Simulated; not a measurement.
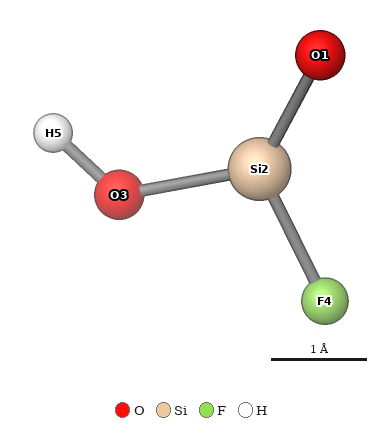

Figure 1. The input geometry (ball-and-stick view, seen at a tilt; atoms are numbered from 1 in the order of the input). Bond lengths as drawn: F–Si 1.58 Å, H–O 0.95 Å and O–Si 1.50 to 1.60 Å.

## Geometry relaxation, with input and output: SiHO2F

System: SiHO2F, SMILES O=[Si](O)F.
Method: RKS PBE0-D4/def2-TZVP.

Figures and captions count atoms from 1; the log counts them from 0 in places.

## Input
```yaml
crystal:
  periodic: [false, false, false]
  atoms:
    - {symbol: O, position_ang: [-0.260330, -1.765910, 0.339840]}
    - {symbol: Si, position_ang: [-0.364690, -0.320820, -0.040990]}
    - {symbol: O, position_ang: [0.682330, 0.884640, 0.008400]}
    - {symbol: F, position_ang: [-1.635150, 0.415310, -0.628700]}
    - {symbol: H, position_ang: [1.577840, 0.786780, 0.321460]}
basis:
  gaussian: {orbitals: def2-TZVP}
hamiltonian: {xc: pbe0, dispersion: d4}
relax: {f_tol: 0.005, max_steps: 200}
```

Run as:
```bash
dft run in.yaml --threads 2 --pin off --events-out ev --progress --plain --max-ram 4352MiB
```

## Log
```
Functional definition: PBE0
  name "PBE0"
  cite "Adamo & Barone, J. Chem. Phys. 110, 6158 (1999) doi:10.1063/1.478522"
  cite "Perdew, Burke & Ernzerhof, Phys. Rev. Lett. 77, 3865 (1996) doi:10.1103/PhysRevLett.77.3865"
  parent pbe
  parameter a = 0.25
  parameter kappa = 0.804
  parameter beta = 0.06672455060314922
  exchange = (1 - a)*pbe_x(kappa = kappa, mu = beta*pi^2/3) + a*exact_x
  correlation = pbe_c(beta = beta)
770 factors; their error is unknown
mean field evaluation 1: about -14690.5100 eV, gradient 8.1e1 eV
mean field evaluation 2: about -14654.4349 eV, gradient 1.5e2 eV
mean field evaluation 4: about -14700.9084 eV, gradient 8.1e0 eV
mean field evaluation 8: about -14701.0041 eV, gradient 2.5e-2 eV
mean field evaluation 16: about -14701.0598 eV, gradient 3.7e-5 eV
mean field -14701.05975038 eV, -540.2539810903 hartree, gradient 3.7e-5 eV, S^2 0.000000; 0 other end points of the search recorded, 0 dependent functions left out
the calculation of the forces begins
reference -14701.05977402 eV, -540.2539819590 hartree; 20, 20 occupied and 116, 116 virtual orbitals, 770 factors
relax step   1: F+E_penalty+E_count = -14701.12934706 eV  Δ(F+E_penalty+E_count) = +0.000e0 eV  max|allowed force component| = 7.267e-1 eV/Å  Δτ_max = 0.0000 Å  (26 SCF iters, accepted)
these checks for a lower state are left out or cut short: starts, cluster_reference, orbital_swaps, neighbouring_geometries, increment
770 factors; their error is unknown
mean field -14701.07135776 eV, -540.2544076537 hartree, gradient 1.0e-5 eV, S^2 0.000000; 0 other end points of the search recorded, 0 dependent functions left out
the calculation of the forces begins
reference -14701.07138143 eV, -540.2544085234 hartree; 20, 20 occupied and 116, 116 virtual orbitals, 770 factors
relax step   2: F+E_penalty+E_count = -14701.14093924 eV  Δ(F+E_penalty+E_count) = -1.159e-2 eV  max|allowed force component| = 4.175e-1 eV/Å  Δτ_max = 0.0127 Å  (31 SCF iters, accepted)
these checks for a lower state are left out or cut short: starts, cluster_reference, orbital_swaps, neighbouring_geometries, increment
770 factors; their error is unknown
mean field -14701.09139315 eV, -540.2551439405 hartree, gradient 1.2e-5 eV, S^2 0.000000; 0 other end points of the search recorded, 0 dependent functions left out
the calculation of the forces begins
reference -14701.09141688 eV, -540.2551448126 hartree; 20, 20 occupied and 116, 116 virtual orbitals, 770 factors
relax step   3: F+E_penalty+E_count = -14701.16099887 eV  Δ(F+E_penalty+E_count) = -2.006e-2 eV  max|allowed force component| = 2.446e-1 eV/Å  Δτ_max = 0.0655 Å  (31 SCF iters, accepted)
these checks for a lower state are left out or cut short: starts, cluster_reference, orbital_swaps, neighbouring_geometries, increment
770 factors; their error is unknown
mean field evaluation 32: about -14701.0402 eV, gradient 6.3e-3 eV
mean field -14701.09275048 eV, -540.2551938217 hartree, gradient 1.0e-5 eV, S^2 0.000000; 0 other end points of the search recorded, 0 dependent functions left out
the calculation of the forces begins
reference -14701.09277419 eV, -540.2551946929 hartree; 20, 20 occupied and 116, 116 virtual orbitals, 770 factors
relax step   4: F+E_penalty+E_count = -14701.16236421 eV  Δ(F+E_penalty+E_count) = -1.365e-3 eV  max|allowed force component| = 1.685e-1 eV/Å  Δτ_max = 0.0201 Å  (31 SCF iters, accepted)
these checks for a lower state are left out or cut short: starts, cluster_reference, orbital_swaps, neighbouring_geometries, increment
770 factors; their error is unknown
mean field -14701.09399599 eV, -540.2552395933 hartree, gradient 1.0e-5 eV, S^2 0.000000; 0 other end points of the search recorded, 0 dependent functions left out
the calculation of the forces begins
reference -14701.09401967 eV, -540.2552404634 hartree; 20, 20 occupied and 116, 116 virtual orbitals, 770 factors
relax step   5: F+E_penalty+E_count = -14701.16361820 eV  Δ(F+E_penalty+E_count) = -1.254e-3 eV  max|allowed force component| = 3.913e-2 eV/Å  Δτ_max = 0.0105 Å  (31 SCF iters, accepted)
these checks for a lower state are left out or cut short: starts, cluster_reference, orbital_swaps, neighbouring_geometries, increment
770 factors; their error is unknown
mean field -14701.09400535 eV, -540.2552399374 hartree, gradient 9.9e-6 eV, S^2 0.000000; 0 other end points of the search recorded, 0 dependent functions left out
the calculation of the forces begins
reference -14701.09402903 eV, -540.2552408075 hartree; 20, 20 occupied and 116, 116 virtual orbitals, 770 factors
relax step   6: F+E_penalty+E_count = -14701.16363541 eV  Δ(F+E_penalty+E_count) = -1.721e-5 eV  max|allowed force component| = 6.899e-3 eV/Å  Δτ_max = 0.0016 Å  (32 SCF iters, accepted)
these checks for a lower state are left out or cut short: starts, cluster_reference, orbital_swaps, neighbouring_geometries, increment
770 factors; their error is unknown
mean field -14701.09401172 eV, -540.2552401713 hartree, gradient 7.4e-6 eV, S^2 0.000000; 0 other end points of the search recorded, 0 dependent functions left out
the calculation of the forces begins
reference -14701.09403540 eV, -540.2552410414 hartree; 20, 20 occupied and 116, 116 virtual orbitals, 770 factors
relax step   7: F+E_penalty+E_count = -14701.16363887 eV  Δ(F+E_penalty+E_count) = -3.462e-6 eV  max|allowed force component| = 5.221e-4 eV/Å  Δτ_max = 0.0006 Å  (22 SCF iters, accepted)
770 factors; their error is unknown
mean field evaluation 64: about -14701.0359 eV, gradient 1.9e0 eV
```

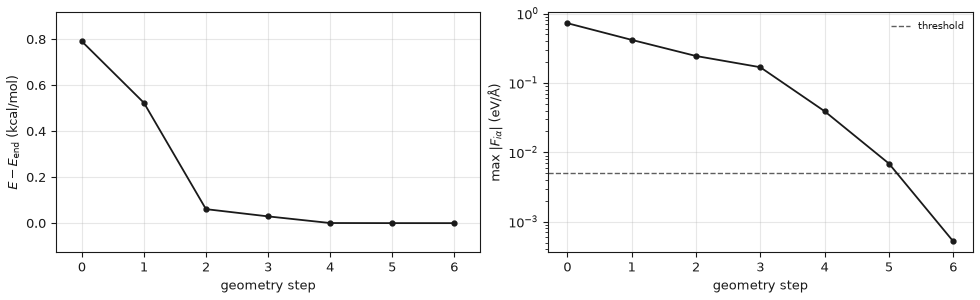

Figure 2. Progress of the relaxation, step by step (the first geometry is step 0 here and step 1 in the log).

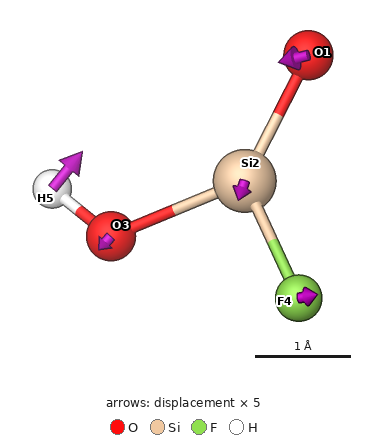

Figure 3. The starting structure with the displacements as pink arrows, magnified 5 times (ball-and-stick view, seen at a tilt). The two geometries are laid on each other by the best rigid fit. The largest move after the best rigid fit is that of H5, 0.10 Å. Largest moves by element: H 0.10 Å, O 0.07 Å, Si 0.05 Å, F 0.05 Å. Among the contacts that change: Si2–F4 1.582 → 1.567 Å, Si2–O3 1.597 → 1.608 Å, O3–H5 0.954 → 0.962 Å, O1–Si2 1.498 → 1.506 Å. Among the angles that change: Si2–O3–H5 123.2° → 115.3°, O3–Si2–F4 100.8° → 104.2°, O1–Si2–O3 132.4° → 129.1°. Over 6 geometry steps the energy falls by 0.79 kcal/mol. Largest force component: 0.73 eV/Å at the start, 0.00052 eV/Å at the end. (Atoms are counted from 1 in the order of the input.)

```
mean field -14701.09401172 eV, -540.2552401713 hartree, gradient 7.3e-6 eV, S^2 0.000000; 1 other end points of the search recorded, 0 dependent functions left out
the calculation of the forces begins
reference -14701.09403540 eV, -540.2552410414 hartree; 20, 20 occupied and 116, 116 virtual orbitals, 770 factors
Total energy: -14701.16366255 eV, -540.2577997920 hartree
Atom 0 at    -0.205129    -1.719462     0.346545 Å, force    -0.000032     0.000522    -0.000178 eV/Å
Atom 1 at    -0.375486    -0.277836    -0.054745 Å, force     0.000295    -0.000252     0.000222 eV/Å
Atom 2 at     0.691789     0.924014     0.001965 Å, force    -0.000415    -0.000370    -0.000181 eV/Å
Atom 3 at    -1.671436     0.386976    -0.633650 Å, force    -0.000135     0.000048    -0.000035 eV/Å
Atom 4 at     1.560262     0.686307     0.339895 Å, force     0.000287     0.000052     0.000172 eV/Å
Dipole moment:     0.354690     0.510465    -0.007871 e Å
```

## Trajectory as extended XYZ (Å, eV, eV/Å), 7 frames, from step=1 to step=7
```
5
Properties=species:S:1:pos:R:3:forces:R:3 step=1 energy=-14701.12935
O    -0.2603   -1.7659    0.3398    0.0912  -0.4182   0.1296
Si   -0.3647   -0.3208   -0.0410   -0.5448   0.7267  -0.3500
O     0.6823    0.8846    0.0084    0.0198   0.3078  -0.0678
F    -1.6352    0.4153   -0.6287    0.2246  -0.3759   0.1627
H     1.5778    0.7868    0.3215    0.2092  -0.2404   0.1255
5
Properties=species:S:1:pos:R:3:forces:R:3 step=2 energy=-14701.14094
O    -0.2553   -1.7606    0.3401    0.0755  -0.2013   0.0733
Si   -0.3677   -0.3130   -0.0436   -0.3640   0.4175  -0.2194
O     0.6846    0.8908    0.0077    0.1230   0.2485  -0.0197
F    -1.6421    0.4079   -0.6293    0.1455  -0.2581   0.1096
H     1.5806    0.7749    0.3251    0.0200  -0.2066   0.0563
5
Properties=species:S:1:pos:R:3:forces:R:3 step=3 energy=-14701.16100
O    -0.2245   -1.7282    0.3432    0.0351   0.1250  -0.0289
Si   -0.3743   -0.2815   -0.0558    0.0798  -0.2446   0.1105
O     0.6938    0.9164    0.0039    0.1505   0.0661   0.0272
F    -1.6692    0.3820   -0.6306   -0.0756   0.0933  -0.0551
H     1.5742    0.7113    0.3394   -0.1898  -0.0398  -0.0537
5
Properties=species:S:1:pos:R:3:forces:R:3 step=4 energy=-14701.16236
O    -0.2114   -1.7223    0.3415    0.0050   0.0916   0.0289
Si   -0.3776   -0.2747   -0.0449    0.0208  -0.1685  -0.0792
O     0.6932    0.9229    0.0044    0.0517   0.0334   0.0387
F    -1.6715    0.3816   -0.6376    0.0013   0.0482   0.0294
H     1.5672    0.6926    0.3365   -0.0786  -0.0047  -0.0177
5
Properties=species:S:1:pos:R:3:forces:R:3 step=5 energy=-14701.16362
O    -0.2060   -1.7200    0.3464    0.0036  -0.0113   0.0043
Si   -0.3756   -0.2784   -0.0545    0.0152   0.0391  -0.0059
O     0.6919    0.9244    0.0022   -0.0100  -0.0272   0.0030
F    -1.6713    0.3868   -0.6337    0.0031  -0.0017   0.0021
H     1.5609    0.6871    0.3397   -0.0120   0.0010  -0.0035
5
Properties=species:S:1:pos:R:3:forces:R:3 step=6 energy=-14701.16364
O    -0.2050   -1.7191    0.3465    0.0016  -0.0064   0.0021
Si   -0.3753   -0.2776   -0.0548   -0.0066  -0.0055  -0.0009
O     0.6917    0.9241    0.0019    0.0062   0.0069   0.0003
F    -1.6715    0.3867   -0.6336   -0.0035   0.0034  -0.0019
H     1.5600    0.6858    0.3400    0.0023   0.0016   0.0004
5
Properties=species:S:1:pos:R:3:forces:R:3 step=7 energy=-14701.16364
O    -0.2051   -1.7195    0.3465    0.0000   0.0005  -0.0002
Si   -0.3755   -0.2778   -0.0547    0.0003  -0.0003   0.0002
O     0.6918    0.9240    0.0020   -0.0004  -0.0004  -0.0002
F    -1.6714    0.3870   -0.6337   -0.0001   0.0000   0.0000
H     1.5603    0.6863    0.3399    0.0003   0.0001   0.0002
```

## Key numbers

| quantity | value |
| --- | --- |
| outcome | converged |
| total energy | −14701.1637 eV |
| mean-field energy | −14701.0940 eV |
| dispersion energy | −0.0696 eV |
| SCF solution under orbital rotations | stable |
| largest force (length of the vector) at the end | 0.001 eV/Å |
| dipole moment | 2.99 D |
| hardware | 2 threads of Intel Xeon @ 2.50GHz, 11 GiB of memory available, shared host |
| wall time | 16 s (CPU time 29 s) |
| peak memory | 0.24 GiB |
